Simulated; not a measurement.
# KF: thermal expansion from first principles

Carobbiite (KF) in the cubic space group Fm3̄m, a = 5.318 Å. Computed with r²SCAN phonons from the program in the quasi-harmonic approximation.

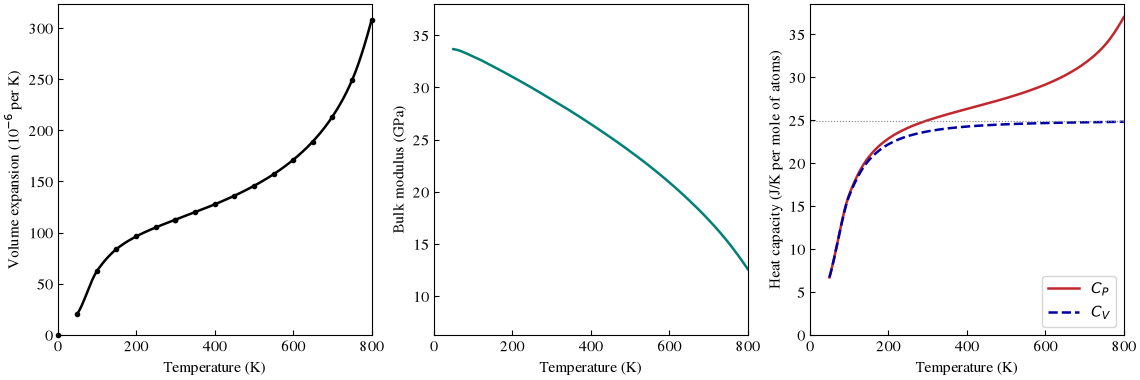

At 300 K the volume grows by 112.6 × 10⁻⁶ per kelvin, which is 37.5 × 10⁻⁶ for a length. The bulk modulus falls from 34 GPa near 0 K to 13 GPa at 800 K. At 800 K the heat capacity at constant pressure exceeds that at constant volume by 12.2 J/K per mole of atoms. These are quasi-harmonic values: phonons at several volumes, no other anharmonic effects.

Measured cost: 65 min on 4 threads of Arm Neoverse V1, shared host (DFPT phonons and thermal expansion, r2SCAN, KF, 2 atoms, k-mesh 8×8×8, cutoff 580 eV, q-mesh 4×4×4).
